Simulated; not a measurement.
# Run report: MgI$_{2}$, single-point calculation

- system: MgI$_{2}$ (P-3m1, 3 atoms in the cell)
- method: DFT, PBEsol, PAW with the program's default frozen-core files, scalar-relativistic; levels and slopes on a fine mesh, independent-particle optical spectra, no spin polarisation

The structure derives from an entry of the Crystallography Open Database. It belongs to a series of runs on one base structure; here: PAW files in place of LAPW. Figures and captions count atoms from 1; the log counts them from 0 in places.

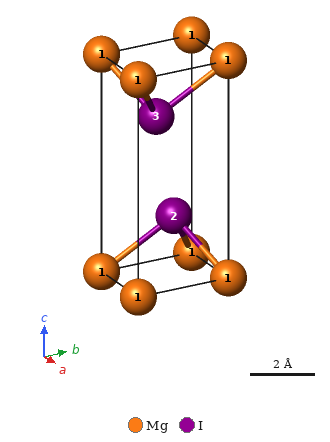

The structure (ball-and-stick view of the cell of the calculation, seen slightly off an axis; atoms are numbered from 1 in the order of the input). An atom can appear more than once, as a periodic image.

The input:
```yaml
crystal:
  lattice:
    - [4.13012732985, 0.0, 0.0]
    - [-2.06506366493, 3.57679518851, 0.0]
    - [0.0, 0.0, 7.02187037959]
  atoms:
    - { symbol: Mg, position: [0.0, 0.0, 0.0] }
    - { symbol: I, position: [0.333333333333, 0.666666666667, 0.237673581186] }
    - { symbol: I, position: [0.666666666667, 0.333333333333, 0.762326418814] }
kpoints:
  mp_grid: { grid: [6, 6, 4] }
scf:
  occupations: { method: fixed }
hamiltonian:
  xc: pbesol
  pseudopotentials: { kind: paw }
output:
  forces: true
  stress: true
  eigenvalues: true
  eigenstates:
    nscf_kmesh: { grid: [10, 10, 6] }
    de_dk: true
    e_range: [-9, 13.54814164345]
  optics:
    e_range: [0, 25]
    de: 0.2
    sigma: 0.25
    bands: { spectra_wanted_up_to: 25 }
    nscf_kmesh: { grid: [10, 10, 6] }
checkpoint:
  write: ck
  write_wavefunctions: false
```

Launch command:
```bash
dft run input.yaml --threads 2 --pin off --max-ram 6144MiB --backend cpu --events-out ev --progress --plain --runs-dir out
```

Output:
```
Engine: dft, aarch64-unknown-linux-gnu
Pseudopotentials: kind: paw
Pseudopotential: Mg, paw, valence charge 10, recommended cutoff 420 eV (normal), Mg.paw
Pseudopotential: I, paw, valence charge 17, recommended cutoff 420 eV (normal), I.paw
Functional definition: PBEsol
  exchange = pbesol_x
  correlation = pbesol_c
Crystal: 3 atoms, lattice volume = 103.731 Å³
Basis set: ecut = 420 eV, 2027 PW (Γ), exchange–correlation on 60×60×96 points (8 copies of the dense FFT grid, shifted against one another)
Bands: 27, of which v1, the nominal top of the filled ones, is band 22 counted from 1 (21 counted from 0)
Symmetry: 12 space group operations
Space group: P-3m1 (ITA 164), of the structure as read, at distance tolerance 4.7e-5 Å
k-points: 24 of 144
Non-local potential: Mg, projectors of the file, l = 0: 3, l = 1: 2, l = 2: 1
Non-local potential: I, projectors of the file, l = 0: 2, l = 1: 2, l = 2: 2, l = 3: 2
PAW form: soft (Blöchl's): semilocal exchange-correlation on the pseudo side does not see the compensation charge
PAW frozen core: Mg, regenerated for the run's functional, and the local potential with it (the file was generated under x = pbe(κ = 0.804, μ = 0.2195149727645171), c = pbe(β = 0.06672455060314922))
PAW frozen core: I, regenerated for the run's functional, and the local potential with it (the file was generated under x = pbe(κ = 0.804, μ = 0.2195149727645171), c = pbe(β = 0.06672455060314922))
PAW one-centre angular grid: Mg, 110 points (default); XC on 64 Gauss nodes
PAW one-centre angular grid: I, 590 points (default); XC on 64 Gauss nodes
Initial density: superposition of atomic densities (neutral atoms: chi_scale 0, normalization atom), corrected by the library's trained network
Initial wavefunctions: pseudopotential atomic-orbital guess
Functional: x = pbesol(κ = 0.804, μ = 0.12345679012345678), c = pbesol(β = 0.046)
SCF iter   1: F=—  HF=-16779.829122 eV  |F-HF|=—  |Δ(HF+E_count)|=         —  Δρ=1.96e-3  dr2=3.14e-3  ethr=1.77e-3  ⟨swp⟩=5.1  Hψ=2481  notcnv=0  defer=64
preconditioner: auto → Resta (q_TF=auto, 2.365 Å⁻¹)  ε∞=3.1  [insulator: Δε(μ)=3.530 eV  Ē_g=10.164 eV  n_scr=22 (ndim 8)  ℏωp=14.6 eV  f_vac=0.117  ε∞_Penn≈3.1]
SCF iter   2: F=—  HF=-16779.827084 eV  |F-HF|=—  |Δ(HF+E_count)|=   2.04e-3  Δρ=1.17e-3  dr2=1.42e-3  ethr=7.13e-6  ⟨swp⟩=2.4  Hψ=1150  notcnv=0  defer=71
SCF iter   3: F=—  HF=-16779.827321 eV  |F-HF|=—  |Δ(HF+E_count)|=   2.37e-4  Δρ=6.10e-4  dr2=6.05e-4  ethr=3.24e-6  ⟨swp⟩=2.7  Hψ=1225  notcnv=0  defer=69
SCF iter   4: F=—  HF=-16779.827006 eV  |F-HF|=—  |Δ(HF+E_count)|=   3.15e-4  Δρ=2.47e-4  dr2=9.13e-5  ethr=1.38e-6  ⟨swp⟩=3.0  Hψ=1159  notcnv=0  defer=69
SCF iter   5: F=—  HF=-16779.826962 eV  |F-HF|=—  |Δ(HF+E_count)|=   4.41e-5  Δρ=3.63e-5  dr2=1.83e-6  ethr=2.08e-7  ⟨swp⟩=2.0  Hψ=1128  notcnv=0  defer=67
SCF iter   6: F=—  HF=-16779.826961 eV  |F-HF|=—  |Δ(HF+E_count)|=   2.49e-7  Δρ=7.76e-6  dr2=7.66e-8  ethr=4.16e-9  ⟨swp⟩=2.0  Hψ=1129  notcnv=0  defer=66
SCF iter   7: F=—  HF=-16779.826961 eV  |F-HF|=—  |Δ(HF+E_count)|=   8.17e-8  Δρ=1.51e-6  dr2=2.70e-9  ethr=1.74e-10  ⟨swp⟩=2.0  Hψ=1152  notcnv=0  defer=66
SCF iter   8: F=—  HF=-16779.826961 eV  |F-HF|=—  |Δ(HF+E_count)|=   2.35e-9  Δρ=4.98e-7  dr2=3.36e-10  ethr=6.14e-12  ⟨swp⟩=2.0  Hψ=1152  notcnv=0  defer=66
SCF iter   9: F=—  HF=-16779.826961 eV  |F-HF|=—  |Δ(HF+E_count)|=  2.00e-10  Δρ=1.20e-7  dr2=3.79e-11  ethr=1.00e-12  ⟨swp⟩=3.0  Hψ=1278  notcnv=0  defer=66
SCF iter  10: F=-16779.826961 eV  HF=-16779.826961 eV  |F-HF|=0.00e0  |Δ(HF+E_count)|=  5.09e-11  Δρ=4.27e-8  dr2=2.28e-12  ethr=1.00e-12  ⟨swp⟩=14.1  Hψ=4353  notcnv=0
SCF 1 converged in 10 iterations: F = -16779.826961 eV  dr2 = 2.28e-12
  greatest PAW one-centre occupation: 1.000 electrons in one spin orbital (limit 2), on the Mg atom at site 0 (counted from 0), in its partial waves of l = 0
```

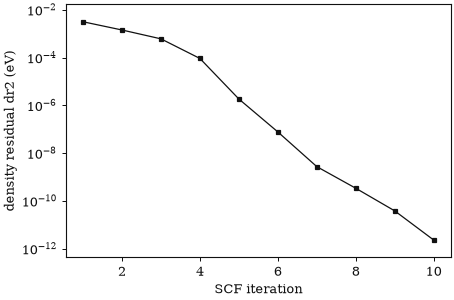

Convergence of the self-consistent field: density residual dr2 against the SCF iteration. The residual falls at every step.

```
NSCF: frozen V_eff on 72 k-points
Optics k sum: 0 of 72 k-points
Optics k sum: 4 of 72 k-points
Optics k sum: 8 of 72 k-points
Optics k sum: 11 of 72 k-points
Optics k sum: 15 of 72 k-points
Optics k sum: 18 of 72 k-points
Optics k sum: 22 of 72 k-points
Optics k sum: 26 of 72 k-points
Optics k sum: 29 of 72 k-points
Optics k sum: 33 of 72 k-points
Optics k sum: 36 of 72 k-points
Optics k sum: 40 of 72 k-points
Optics k sum: 44 of 72 k-points
Optics k sum: 47 of 72 k-points
Optics k sum: 51 of 72 k-points
Optics k sum: 54 of 72 k-points
Optics k sum: 58 of 72 k-points
Optics k sum: 62 of 72 k-points
Optics k sum: 65 of 72 k-points
Optics k sum: 69 of 72 k-points
Optics k sum: 72 of 72 k-points
Optics k sum: 0 of 72 k-points
Optics k sum: 4 of 72 k-points
Optics k sum: 8 of 72 k-points
Optics k sum: 11 of 72 k-points
Optics k sum: 15 of 72 k-points
Optics k sum: 18 of 72 k-points
Optics k sum: 22 of 72 k-points
Optics k sum: 26 of 72 k-points
Optics k sum: 29 of 72 k-points
Optics k sum: 33 of 72 k-points
Optics k sum: 36 of 72 k-points
Optics k sum: 40 of 72 k-points
Optics k sum: 44 of 72 k-points
Optics k sum: 47 of 72 k-points
Optics k sum: 51 of 72 k-points
Optics k sum: 54 of 72 k-points
Optics k sum: 58 of 72 k-points
Optics k sum: 62 of 72 k-points
Optics k sum: 65 of 72 k-points
Optics k sum: 69 of 72 k-points
Optics k sum: 72 of 72 k-points
NSCF: frozen V_eff on 1 k-points
NSCF: frozen V_eff on 1 k-points
NSCF: frozen V_eff on 72 k-points
output.optics: what the bands over the 86 summed would add to eps1, eps2 and the energy-loss function is held between a lower and an upper bound (4 Lanczos steps). eps1, eps2 and their loss function (loss_summed_bands) are given on every row as the summed bands alone make them. Along an axis, on a row where the two bounds hold the loss function to about 1 % of the greater of itself and 0.5 % of |1/eps|, its cell (loss_completed) is given, with the completed eps1 and eps2 that it is formed of (a cell that is left empty reads nan in the table and null in the record). The two bounds hold it so along every axis on all 126 rows up to 25.000 eV. The run works to bound the rows up to 25.000 eV and no higher ones: a peak of the loss function over that energy may be left empty with no warning. To have the run work for it, set output.optics.bands.spectra_wanted_up_to to a higher energy. perfect_screening_sum, loss_f_sum_n_eff and, beside carriers, perfect_screening_limit are those of loss_summed_bands: over the bounded function the two sums would run over rows that are not all bounded, and lack what the bands left out lay past the top of the energy grid. Bounded is said of the bands left out alone, which are those that the basis at basis.ecutwfc holds: it says nothing of that cutoff, of the k-point mesh, of what the sum inside its cells errs by (eps2_relative_error), of the factors of all_electron_strengths, nor of how far the SCF is converged. The bands left out are taken at the k-points, and what their mean over the points' cells stands off that by is in neither bound: the run's estimate of it, which the test of a row counts in, is 0.02 % of |eps| at the most among the values given; where the mean stood off by over 0.5 % the points' spread read 0.1 to 3 times that
SCF converged after 10 iterations
Free energy (F): -16779.826961 eV
Harris-Foulkes:  -16779.826961 eV  (|F-HF|=0.00e0)
Internal energy: -16779.826961 eV  (E = F + TS)
E sigma→0 (E₀):  -16779.826961 eV
Fermi energy:    4.632644 eV
--- Per-component energies (eV) ---
  E_band       = -1131.814953
  E_kinetic    = 454.750660
  E_local      = -5935.925301  (includes V_loc(G=0)·N_el)
  E_nonlocal   = -81.066272
  E_hartree    = 2793.831839
  E_xc         = -283.001907
  E_vxc        = -294.062338  (∫ρ·V_xc dr)
  E_paw        = -9755.619637  (= ΣΔE_a)
  E_vpaw       = -863.175389  (= ΣTr[D̂ρ^β])
  E_aug_tail   = 0.000001  (compensation charges beyond the density's cutoff)
  E_ewald      = -3973.679491
  E_core_change = 0.883146  (= ΣΔE_core)
  E_smearing   = -0.000000  (= −TS)
  E_closure    = -0.000000  (closes the sum)
  Σ components = -16779.826961   (vs F -16779.826961, Δ=0.00e0)
--- Forces (eV/Å), atoms counted from 1 ---
  atom   1  Mg     0.00000000     0.00000000     0.00000000
  atom   2  I     -0.00000000     0.00000000    -0.00157321
  atom   3  I     -0.00000000     0.00000000     0.00157321
  max |Σ_I F_I| component: 1.16e-17 eV/Å
--- Stress (GPa, compression-positive) ---
        0.007179      -0.000000       0.000000
       -0.000000       0.007179       0.000000
        0.000000       0.000000      -0.004858
  P = ⅓ Tr σ = 0.0032 GPa (0.032 kbar)
--- Band table (eV; the first three rows and the last of 24) ---
  k-point 0: bands = ["-70.1178", "-38.9333", "-38.9333", "-38.9330", "-38.9330", "-38.9228", "-38.9228", "-38.9224", "-38.9224", "-38.9175", "-38.9173", "-37.0576", "-37.0576", "-37.0568", "-7.4437", "-6.7650", "1.1291", "4.2712", "4.2712", "4.5686", "4.6326", "4.6326", "8.3306", "9.3976", "11.3926", "11.3926", "11.9513"]
  k-point 1: bands = ["-70.1177", "-38.9333", "-38.9333", "-38.9330", "-38.9330", "-38.9228", "-38.9228", "-38.9224", "-38.9224", "-38.9175", "-38.9173", "-37.0576", "-37.0576", "-37.0568", "-7.3924", "-6.8349", "1.4166", "3.9547", "4.3036", "4.3036", "4.5986", "4.5986", "8.8377", "9.4384", "11.3146", "11.3146", "12.1460"]
  k-point 2: bands = ["-70.1177", "-38.9333", "-38.9333", "-38.9330", "-38.9330", "-38.9227", "-38.9227", "-38.9225", "-38.9225", "-38.9174", "-38.9174", "-37.0576", "-37.0576", "-37.0568", "-7.3247", "-6.9209", "1.8566", "3.2595", "4.3464", "4.3464", "4.5542", "4.5542", "9.2900", "9.4596", "11.2469", "11.2469", "12.5417"]
  k-point 23: bands = ["-70.1177", "-38.9327", "-38.9326", "-38.9325", "-38.9325", "-38.9230", "-38.9229", "-38.9229", "-38.9226", "-38.9168", "-38.9168", "-37.0585", "-37.0585", "-37.0563", "-6.5466", "-6.5466", "1.4571", "1.8997", "1.8997", "2.4533", "4.0581", "4.0581", "9.4519", "10.3775", "10.3775", "11.9404", "13.0585"]
--- Fermi surface from the table of eigenstates not read: on its mesh, or on one of the eight of every second point, the electrons fill whole bands (an insulator's do; a metal wants a denser output.eigenstates.nscf_kmesh) ---
```

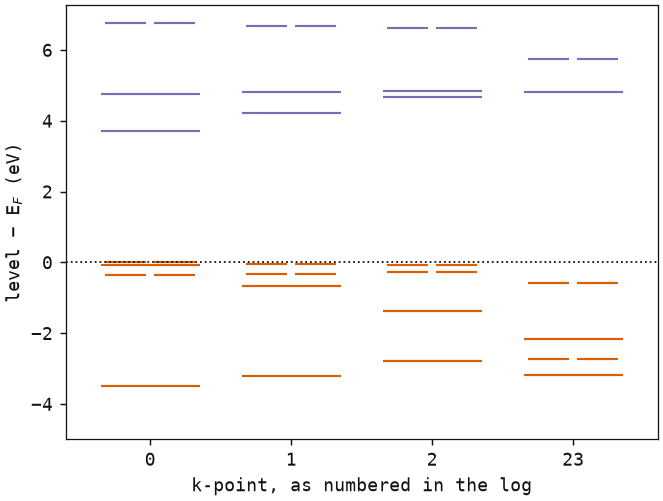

Kohn–Sham levels near the Fermi level (dotted) at the few k-points that the log prints; levels within 0.02 eV of each other stand side by side. Among these points the highest filled and lowest empty levels are 3.70 eV apart; the gap on the full mesh, 3.55 eV, has an edge at a point that isn't printed.

Key numbers:

- outcome: converged
- space group (tolerance 0.01 Å): P-3m1 (164)
- electrons treated: 44
- free energy: −16779.8270 eV
- Fermi energy: 4.633 eV
- gap on the k-point mesh: 3.55 eV
- pressure: 0.00 GPa
- largest force (length of the vector): 0.002 eV/Å
- hardware: 2 threads of Arm Neoverse V1, 24 GiB of memory available, shared host
- wall time: 1.9 min (CPU time 3.8 min)
- peak memory: 1.4 GiB
